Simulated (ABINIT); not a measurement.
# NaHO: electron bands

NaHO, trigonal, space group R3m (No. 160); a = 3.811 Å and c = 7.622 Å. The plot shows bands taken from an LDA calculation by ABINIT (a plane-wave cutoff of 1034 eV). Dots are the computed points. Zero is the top of the valence band.

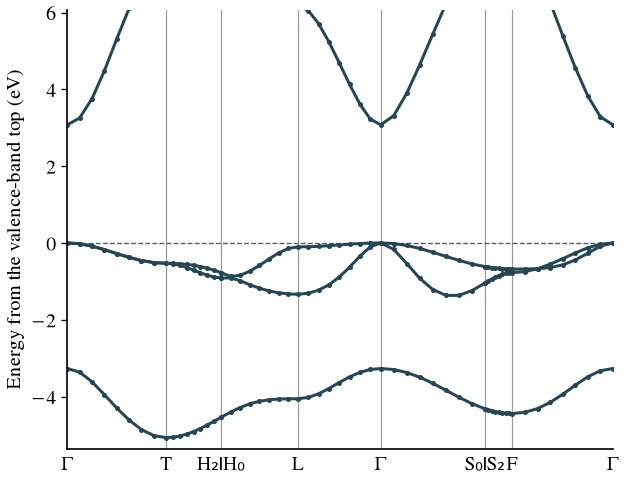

Both band edges lie at Γ on this path. The gap is 3.07 eV and direct on this path, to within 0.01 eV. The top valence bands (2 of them) reach down to −1.4 eV. A gap of 1.9 eV parts them from the next set. LDA as a rule gives too small a gap, so the measured one is probably larger. The structure is taken as given: this run doesn't tell whether it is the form that the compound takes at room conditions.

| point | highest filled (eV) | lowest empty (eV) | difference (eV) |
| --- | --- | --- | --- |
| Γ | 0.00 | 3.07 | 3.07 |
| T | −0.53 | 7.00 | 7.53 |
| H₂ | −0.77 | 8.13 | 8.90 |
| H₀ | −0.77 | 8.13 | 8.90 |
| L | −0.10 | 6.18 | 6.28 |
| S₀ | −0.62 | 7.75 | 8.37 |
| S₂ | −0.62 | 7.75 | 8.37 |
| F | −0.68 | 7.90 | 8.58 |

Some of these levels lie outside the frame of the plot.

Wall times in the study that this comes from, which may hold more runs than are used here (ABINIT, LDA, NaHO, 3 atoms, cutoff 38 Ha), all on 1 thread of Arm Neoverse V2, shared host:

| run | k-mesh | wall time |
| --- | --- | --- |
| SCF | 6×6×6 | 23 s |
| bands | – | 17 s |

Each time is that of one step. Some steps read the files of earlier runs, which need not all be listed here.
